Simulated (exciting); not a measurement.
System: Ge.

```
Ge
1.0
     5.65782    0.00000    0.00000
     0.00000    5.65782    0.00000
     0.00000    0.00000    5.65782
Ge
8
Direct
  0.25000 0.25000 0.25000
  0.75000 0.75000 0.25000
  0.75000 0.25000 0.75000
  0.25000 0.75000 0.75000
  0.00000 0.00000 0.00000
  0.50000 0.50000 0.00000
  0.50000 0.00000 0.50000
  0.00000 0.50000 0.50000
```

Space group Fd-3m.

The calculation used Kohn-Sham DFT of a periodic cell, PBEsol, all-electron LAPW+lo, shipped species files in exciting.

What can the converged electron density and electron localisation function tell about the bonding?

Ge–Ge (2.45 Å): ρ is about 0.51 e/Å³ halfway; the ELF peaks at about 0.80 between the atoms (a shared electron pair).

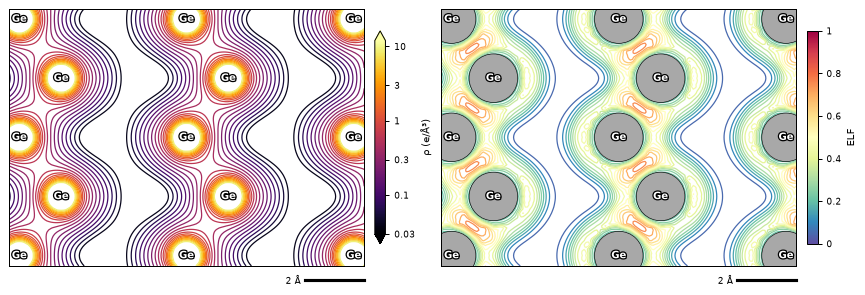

Computed electron density and electron localisation function on the (101) plane of the conventional cell, in this order. Grey discs cover the atomic cores in the ELF map. 

The PBEsol single point behind this (2 atoms in its input) took 54 s of wall time on one thread of AMD EPYC 7R43 (Zen 3). Command: `OMP_NUM_THREADS=1 exciting_smp`. The host was shared with other jobs, which can slow a run.
